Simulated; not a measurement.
**Zr$_{16}$Se$_{47}$Cl: single-point calculation (part 1 of 2)**

Zr$_{16}$Se$_{47}$Cl (defect cell, 64 atoms in the cell), computed with DFT PBE, scalar-relativistic, plane waves, PAW, spin-polarised.

The structure derives from an entry of the Crystallography Open Database.

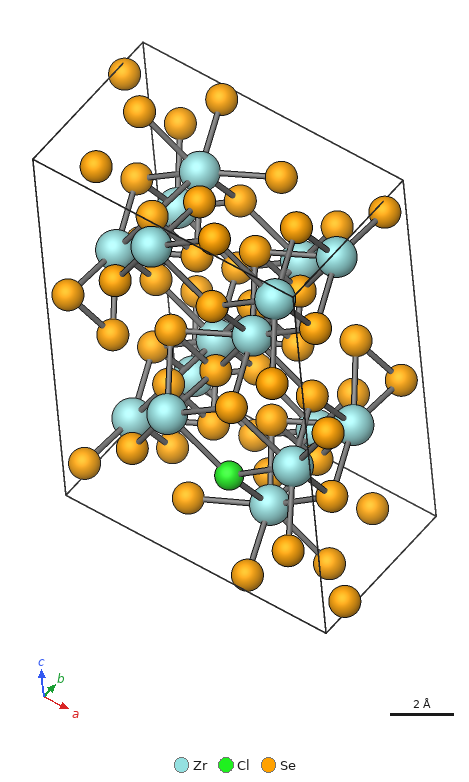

Figure 1. The input geometry (ball-and-stick view of the cell of the calculation, seen slightly off an axis). An atom can appear more than once, as a periodic image. Near neighbours in the periodic cell (some may lie outside the picture): Zr has 1 Cl at 2.74 to 2.94 Å and 7 Se at 2.70 to 2.87 Å; Zr has 8 Se at 2.73 to 2.88 Å; Cl has 4 Zr at 2.74 to 2.94 Å; Se has 4 Zr at 2.72 to 2.88 Å; Se has 1 Se at 2.39 to 2.40 Å and 2 Zr at 2.70 to 2.75 Å.

Input file
```yaml
crystal:
  lattice:
    - [-4.181479, 3.7488, -9.363635]
    - [-6.640321, 3.7488, 9.363635]
    - [10.8218, 7.4976, 0.0]
  atoms:
    - { symbol: Zr, position: [0.6650462223, 0.3221352335, 0.1321598018] }
    - { symbol: Zr, position: [0.1604889745, 0.8202288891, 0.1343369946] }
    - { symbol: Zr, position: [0.9120906902, 0.5713528456, 0.3847398116] }
    - { symbol: Zr, position: [0.4102446785, 0.067363229, 0.3867207503] }
    - { symbol: Zr, position: [0.1608134772, 0.8207769684, 0.6349634272] }
    - { symbol: Zr, position: [0.661644195, 0.3208934391, 0.6350443083] }
    - { symbol: Zr, position: [0.4112692852, 0.0704975257, 0.8840697063] }
    - { symbol: Zr, position: [0.9111643065, 0.5712832098, 0.8843235224] }
    - { symbol: Zr, position: [0.8424492871, 0.1819606698, 0.3689283259] }
    - { symbol: Zr, position: [0.3383575159, 0.679517718, 0.3654387896] }
    - { symbol: Zr, position: [0.0889598937, 0.430642233, 0.6164541271] }
    - { symbol: Zr, position: [0.58846564, 0.9296707753, 0.6157144574] }
    - { symbol: Zr, position: [0.3374223654, 0.6791495612, 0.8650278179] }
    - { symbol: Zr, position: [0.8382663496, 0.1794074835, 0.865606037] }
    - { symbol: Zr, position: [0.5861251447, 0.9254780138, 0.1125896769] }
    - { symbol: Zr, position: [0.0885624588, 0.4296050884, 0.1157566245] }
    - { symbol: Cl, position: [0.5979406001, 0.1466671061, 0.2531466] }
    - { symbol: Se, position: [0.094245188, 0.6499162282, 0.253727481] }
    - { symbol: Se, position: [0.8419411331, 0.3987167514, 0.5021274405] }
    - { symbol: Se, position: [0.3437862776, 0.8999141468, 0.5041178145] }
    - { symbol: Se, position: [0.0935408451, 0.650236204, 0.7537836963] }
    - { symbol: Se, position: [0.5942990679, 0.1499611176, 0.7538503888] }
    - { symbol: Se, position: [0.3449787969, 0.9018792093, 0.0053434182] }
    - { symbol: Se, position: [0.8441935851, 0.4003422195, 0.003602587] }
    - { symbol: Se, position: [0.9054437234, 0.3494399619, 0.2469915835] }
    - { symbol: Se, position: [0.4060182134, 0.8503313016, 0.2455368049] }
    - { symbol: Se, position: [0.1556498777, 0.6002038233, 0.4965832496] }
    - { symbol: Se, position: [0.6564998917, 0.1005505913, 0.4957728325] }
    - { symbol: Se, position: [0.4054831006, 0.8500376718, 0.746478616] }
    - { symbol: Se, position: [0.9059164657, 0.3504882517, 0.746297391] }
    - { symbol: Se, position: [0.6553599811, 0.0993156839, 0.9968953157] }
    - { symbol: Se, position: [0.1556018167, 0.6004049216, 0.9962173585] }
    - { symbol: Se, position: [0.8616984814, 0.0356587248, 0.1765012413] }
    - { symbol: Se, position: [0.3641345652, 0.5332350603, 0.1756638666] }
    - { symbol: Se, position: [0.1146296432, 0.2836159595, 0.4259080265] }
    - { symbol: Se, position: [0.6142631236, 0.7833272875, 0.4259622824] }
    - { symbol: Se, position: [0.3642123897, 0.5336668891, 0.6759694927] }
    - { symbol: Se, position: [0.8642181898, 0.0337215799, 0.6760332498] }
    - { symbol: Se, position: [0.6141511091, 0.7833051173, 0.9255437994] }
    - { symbol: Se, position: [0.1138670137, 0.2837835902, 0.9258263441] }
    - { symbol: Se, position: [0.635682553, 0.4647959799, 0.3228051664] }
    - { symbol: Se, position: [0.1355510924, 0.9668814291, 0.3248246815] }
    - { symbol: Se, position: [0.8848980967, 0.7164062447, 0.5740767382] }
    - { symbol: Se, position: [0.385267794, 0.216187949, 0.5742079881] }
    - { symbol: Se, position: [0.1356609923, 0.9671654724, 0.8249721654] }
    - { symbol: Se, position: [0.6355691921, 0.4665671785, 0.8242285367] }
    - { symbol: Se, position: [0.3883001828, 0.2171671043, 0.075544378] }
    - { symbol: Se, position: [0.8851251843, 0.71658376, 0.0740946033] }
    - { symbol: Se, position: [0.7501354529, 0.9250324851, 0.2866395331] }
    - { symbol: Se, position: [0.2522801309, 0.4234032442, 0.2866173084] }
    - { symbol: Se, position: [0.0027956257, 0.173351601, 0.5371721561] }
    - { symbol: Se, position: [0.5024317, 0.6732618462, 0.5361149197] }
    - { symbol: Se, position: [0.2523983019, 0.4234633736, 0.7864457463] }
    - { symbol: Se, position: [0.7519866664, 0.9229586402, 0.7862618075] }
    - { symbol: Se, position: [0.5016980607, 0.6722996737, 0.0361863319] }
    - { symbol: Se, position: [0.003341037, 0.1729798202, 0.0360011489] }
    - { symbol: Se, position: [0.7479756979, 0.5768767909, 0.2131930043] }
    - { symbol: Se, position: [0.2497559827, 0.0774389825, 0.2150244759] }
    - { symbol: Se, position: [0.9979132239, 0.8272315889, 0.4639218327] }
    - { symbol: Se, position: [0.4975270474, 0.3246367952, 0.4623646382] }
    - { symbol: Se, position: [0.2477245692, 0.076995152, 0.713744521] }
    - { symbol: Se, position: [0.7470005839, 0.5770125035, 0.7131687816] }
    - { symbol: Se, position: [0.497711377, 0.3272582115, 0.9638004425] }
    - { symbol: Se, position: [0.997854343, 0.8279195713, 0.9639111009] }
magnetization:
  spin_polarized: true
basis:
  ecutwfc: 420
  fft_grid_basis: typed
kpoints:
  mp_grid: { grid: [1, 1, 1] }
hamiltonian:
  xc: pbe
  pseudopotentials: { kind: paw }
scf:
  occupations: { method: gaussian, width: 0.05 }
  n_extra_bands: 23
output:
  forces: true
  stress: false
  eigenvalues: true
  bader: false
  write_density: false
  volumetric_format: npy
  populations: true
  band_densities:
    - { e_range: [-0.25, 0.25] }
    - { e_range: [-1.2, 0.0] }
    - { e_range: [0.0, 1.2] }
    - { e_range: [-0.15, 0.03] }
    - { e_range: [0.21, 0.34] }
    - { e_range: [0.61, 0.67] }
    - { e_range: [0.93, 1.23] }
  dos:
    e_range: [-30, 8]
    de: 0.02
    method: { smearing: { sigma: 0.03, scheme: gaussian } }
    projected: { site_lists: { Cl: [Cl], Se: [Se], Zr: [Zr] } }
checkpoint:
  read: start.run
  write: ck
  compress: false
  write_wavefunctions: false
  write_every: 100000
```

Launched with:
```bash
dft run input.yaml --threads 8 --pin off --max-ram 16384MiB --backend cpu --events-out ev --progress --plain --runs-dir out
```

The program's output
```
Warning: checkpoint.read: spin seed differs: saved 57b15b201012…, current ec00cef56297…; the loaded state replaces the seed-built initial guess (but the starting_ns of a DFT+U solve that opens without the state's occupation matrices), so the run may converge into the producing seed's basin, or, where the symmetry group that follows from this deck's starting moments and starting_ns does not hold the saved magnetisation, lose that magnetisation at its first build. Where atoms have moved since the state was saved, this difference can also decide whether moments are moved with them. A self-consistent run of this deck without the state starts from its starting moments and, under a DFT+U term, its starting_ns
scf.n_extra_bands = 23 over 476 filled bands (N_el = 951.0): the run solves 499 bands
Engine: dft, aarch64-unknown-linux-gnu
Pseudopotentials: kind: paw
Pseudopotential: Zr, paw, valence charge 12, recommended cutoff 420 eV (normal), Zr.paw
Pseudopotential: Cl, paw, valence charge 7, recommended cutoff 420 eV (normal), Cl.paw
Pseudopotential: Se, paw, valence charge 16, recommended cutoff 420 eV (normal), Se.paw
Functional definition: PBE
  parameter kappa = 0.804
  parameter beta = 0.06672455060314922
  exchange = pbe_x(kappa = kappa, mu = beta*pi^2/3)
  correlation = pbe_c(beta = beta)
Crystal: 64 atoms, lattice volume = 1519.484 Å³
Basis set: ecut = 420 eV, 29655 PW (Γ), exchange–correlation on 150×162×180 points (8 copies of the dense FFT grid, shifted against one another)
Bands: 499, of which v1, the nominal top of the filled ones, is band 476 counted from 1 (475 counted from 0)
Symmetry: 1 space group operations
Space group: P1 (ITA 1), of the structure as read, at distance tolerance 1.1e-4 Å
k-points: 1
Non-local potential: Zr, projectors of the file, l = 0: 3, l = 1: 2, l = 2: 2, l = 3: 2
Non-local potential: Cl, projectors of the file, l = 0: 2, l = 1: 2, l = 2: 2
Non-local potential: Se, projectors of the file, l = 0: 2, l = 1: 2, l = 2: 3, l = 3: 1
PAW form: soft (Blöchl's): semilocal exchange-correlation on the pseudo side does not see the compensation charge
PAW one-centre angular grid: Zr, 590 points (default); XC on 64 Gauss nodes
PAW one-centre angular grid: Cl, 110 points (default); XC on 64 Gauss nodes
PAW one-centre angular grid: Se, 590 points (default); XC on 64 Gauss nodes
Initial density: read from a saved state, or passed on in memory by an earlier SCF of this step, an earlier step, the calling program or the single point that the run made first
Stability of the state it starts from, as read at its close in the collinear treatment: not read negative (Ritz values of 1 − χ₀K, real part plus size of imaginary part, from 0.95 to 0.97, by its mixing steps under no symmetry); its run was given moments
Initial wavefunctions: pseudopotential atomic-orbital guess
Functional: x = pbe(κ = 0.804, μ = 0.2195149727645171), c = pbe(β = 0.06672455060314922)
iter 1 solved again at ethr=8.44e-9 eV; its pass at ethr=3.10e-3 eV (dr2=8.02e-5 eV) is discarded
SCF iter   1: F=—  HF=-325135.737027 eV  |F-HF|=—  |Δ(HF+E_count)|=         —  Δρ=3.67e-7 (↑3.67e-7 ↓3.57e-7)  dr2=1.97e-8  dr2_m=1.73e-10  M=0.000 μB ∫|m|=0.001 μB  β_m=0.30  ethr=8.44e-9  ⟨swp⟩=4.0  Hψ=6876  notcnv=0
preconditioner: auto → Resta (q_TF=auto, 2.523 Å⁻¹)  ε∞=7.4  [insulator: Δε(μ)=0.239 eV  Ē_g=7.099 eV  σ=0.050 eV  W_gap=0.50  n_scr=410 (ndim 8)  ℏωp=17.9 eV  f_vac=0.054  D(μ)=22.62/eV (n_scr^D=112)  ε∞_Penn≈7.4]
spin=Collinear: Resta preconditioning applied to the charge; magnetization (m = ρ↑ − ρ↓) channel mixes plain (no charge-response kernel on spin).
SCF iter   2: F=-325135.737027 eV  HF=-325135.737027 eV  |F-HF|=1.51e-9  |Δ(HF+E_count)|=   3.89e-8  Δρ=2.65e-7 (↑2.65e-7 ↓2.52e-7)  dr2=6.42e-9  dr2_m=1.50e-10  M=0.000 μB ∫|m|=0.000 μB  ethr=2.07e-12  ⟨swp⟩=6.0  Hψ=4678  notcnv=0
SCF 1 converged in 2 iterations: F = -325135.737027 eV  dr2 = 6.42e-9
  greatest PAW one-centre occupation: 1.000 electrons in one spin orbital (limit 2), on the Se atom at site 34 (counted from 0), in its partial waves of l = 2
NSCF: frozen V_eff on 1 k-points
SCF converged after 2 iterations
Stability not told: one more pass did not bear out a value that the check read (along that value's direction the trial steps together read 2.1e-1, that pass 2.5e-1); the value that it reports is 2.1e-1: no lower mode is shown, and none is ruled out
Magnetization: 0.0004 μB (475.5002 up, 475.4998 down)
Absolute magnetization: 0.0005 μB (∫|ρ↑−ρ↓|, with the PAW one-centre terms)
Spin contamination: 0.0000 ħ² per cell (⟨S²⟩ above its minimum at these occupations)
Per-site moments (μB) at R_I (Å): [(1.6394823879665037e-6, 1.1253758957399667), (-2.546961301469736e-7, 1.1278053361279432), (2.8675777714357356e-7, 1.1291106209535322), (5.364884525312922e-7, 1.1264106901471844), (1.8446240882139498e-7, 1.1280196883876656), (-3.3538024370193066e-7, 1.1285422857407477), (2.098562761397644e-7, 1.1268330161841333), (-2.887410015686858e-7, 1.1299539276198853), (2.8306089875246497e-7, 1.115311631298789), (2.9972192474658133e-7, 1.129033430598282), (9.196855626486134e-7, 1.1268421771277), (2.3388420169270722e-7, 1.1281941550141874), (8.473975723411855e-7, 1.128498756638642), (1.414482235133061e-7, 1.129901193414416), (2.755948140689077e-7, 1.1162946311016386), (1.518441043668126e-7, 1.1287487723442529), (5.790122308871331e-7, 1.1306315133726195), (1.8476281007835686e-6, 1.1302648085588691), (1.3469597723076233e-6, 1.123065445854046), (1.3733016171975665e-6, 1.131957027307978), (1.6760838899967048e-6, 1.12961463939346), (2.0523676728259876e-6, 1.1300685923102005), (1.3635206180408365e-6, 1.120390146635204), (1.346006665868216e-6, 1.132790305697645), (9.103057269454577e-7, 1.1267307694946003), (1.4053679064564442e-6, 1.1326766467802258), (1.1997247565148784e-6, 1.1297264049507019), (1.4995609130618525e-6, 1.1269827590252814), (1.19232823685786e-6, 1.132628846217251), (1.3134070124352303e-6, 1.129944030041316), (8.747266731776205e-7, 1.1328477968410775), (1.2090879139657483e-6, 1.132763200487259), (2.160678779021885e-6, 0.9871181053851138), (5.178466468863004e-6, 0.989103380796015), (5.105166278202045e-6, 0.9916277085588397), (2.635661134140829e-6, 0.9861245864345407), (2.572253816955695e-6, 0.9879118053901619), (5.30784584474854e-6, 0.989061537524099), (5.2370388929616205e-6, 0.9919532712424421), (2.6495795272421663e-6, 0.9859692947890744), (4.790578054197848e-6, 0.9900343818531447), (5.667770633246534e-6, 0.9900989425710351), (5.218848849310108e-6, 0.9902824187627439), (6.065880725401019e-6, 0.9900752429163612), (5.5044285139996214e-6, 0.9906893533776849), (4.9297007413546845e-6, 0.9905052372871015), (4.376332662686627e-6, 0.9891199000748602), (5.207721692388804e-6, 0.9912949878144105), (4.522184963513661e-6, 0.9871181053851138), (7.1013933307341205e-6, 0.989103380796015), (7.481310399874094e-6, 0.9916277085588397), (4.250946490737157e-6, 0.9861245864345407), (4.054184982613392e-6, 0.9879118053901619), (7.004780019753475e-6, 0.989061537524099), (7.4728619103133e-6, 0.9919532712424421), (4.034330531580756e-6, 0.9859692947890744), (7.817846803125311e-6, 0.9900343818531447), (6.654372347826909e-6, 0.9900989425710351), (6.815947146826927e-6, 0.9902824187627439), (6.95937907878145e-6, 0.9900752429163612), (7.214872394930414e-6, 0.9906893533776849), (7.025714372701861e-6, 0.9905052372871015), (7.410075538511141e-6, 0.9891199000748602), (7.510693305965657e-6, 0.9912949878144105)]
Free energy (F): -325135.737027 eV
Harris-Foulkes:  -325135.737027 eV  (|F-HF|=1.51e-9)
Internal energy: -325135.708752 eV  (E = F + TS)
E sigma→0 (E₀):  -325135.722889 eV
Entropy (-TS):   -0.028275 eV (-0.442 meV/atom)
Fermi energy:    9.667973 eV
```

Run time: the run behind this (64 atoms in its input, 2 SCF iterations) took 5.6 min on 8 threads of Arm Neoverse N1, with a peak memory of 6.6 GiB. The host was shared, so the time is rough. The program was a development build.
